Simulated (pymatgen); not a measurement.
# X-ray and neutron powder patterns of PNO

PNO (space group I2₁2₁2₁, No. 24), with a = 4.448 Å, b = 4.777 Å and c = 7.004 Å (computed by DFT). The two patterns below are simulations from the same structure, for Co Kα₁ radiation (1.7890 Å) and neutrons of 1.5402 Å (without magnetic scattering). The axis d doesn’t depend on the wavelength, so lines of the same planes stand at the same place.

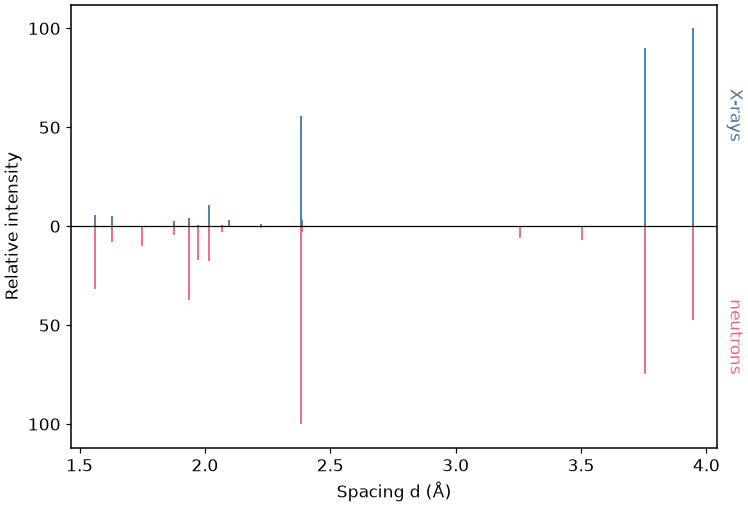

In the range that both cover, (011) (d = 3.947 Å) is the strongest line with X-rays and (112) (d = 2.384 Å) with neutrons. (112) goes from 56 % with X-rays to 100 % with neutrons. (011) goes from 100 % with X-rays to 48 % with neutrons. X-rays scatter from electrons, so P with 15 of them outweighs N with 7, and the atoms' scattering falls off towards small d. Neutrons scatter from nuclei, without such a fall-off, and with scattering lengths that have nothing to do with the number of electrons: 5.1 fm for P, 5.8 fm for O and 9.4 fm for N. The X-ray pattern was computed with B factors of 1.1 to 1.7 Å², the neutron pattern with the atoms at rest. Both patterns are scaled to their strongest line in the range shown; lines under about 1 % are missing. The run says nothing on whether this crystal structure is the stable one.

Run times and hardware (pymatgen, PNO), all on 1 thread of AMD EPYC 9R45 (Zen 5), shared host:

| run | wall time |
| --- | --- |
| X-ray powder pattern | 1.1 s |
| neutron powder pattern | 1.2 s |
